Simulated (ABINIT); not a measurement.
# Phonon branches of Ag

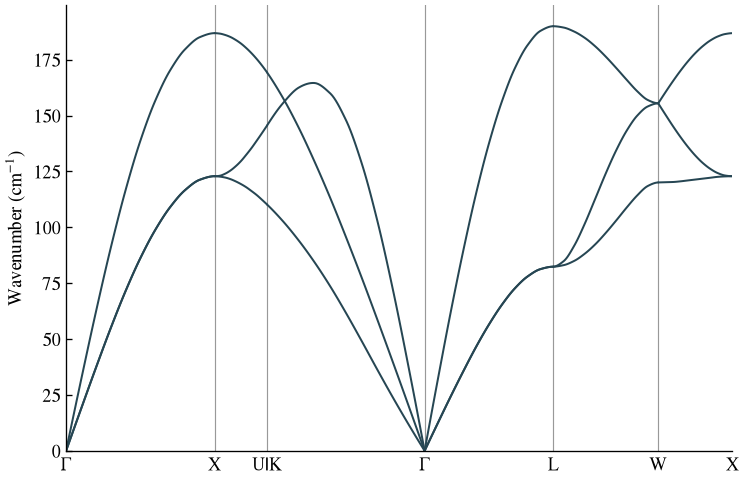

Silver (Ag) in the cubic space group Fm3̄m; a = 4.002 Å. Frequencies computed with LDA in ABINIT from force constants that density-functional perturbation theory gave on 4 × 4 × 4 wavevectors (a plane-wave cutoff of 1061 eV and 16 × 16 × 16 k-points), at the computed lattice constants.

One atom in the primitive cell leaves just the three acoustic branches. The top of the dispersion is 190 cm⁻¹, reached at L. Along Γ–X, for example, the two lowest branches coincide: they are the transverse acoustic pair, which reaches 123 cm⁻¹ at X. The slopes of the acoustic branches next to Γ give speeds of sound towards X of 2.2 km/s for the two transverse waves and 3.8 km/s for the longitudinal one.

Wall times in the study that this comes from, which may hold more runs than are used here (ABINIT, LDA, Ag, 1 atom, k-mesh 16×16×16, cutoff 39 Ha), on shared hosts:

| run | q-mesh | hardware | wall time |
| --- | --- | --- | --- |
| single point | – | 4 MPI ranks of Intel Xeon Platinum 8488C (Sapphire Rapids) | 14 s |
| phonons by linear response | 4×4×4 | 4 MPI ranks of Intel Xeon Platinum 8488C (Sapphire Rapids) | 67 min |
| phonon dispersion | 4×4×4 | 1 thread of Intel Xeon Platinum 8488C (Sapphire Rapids) | 0.77 s |

Each time is that of one step. Some steps read the files of earlier runs, which need not all be listed here.
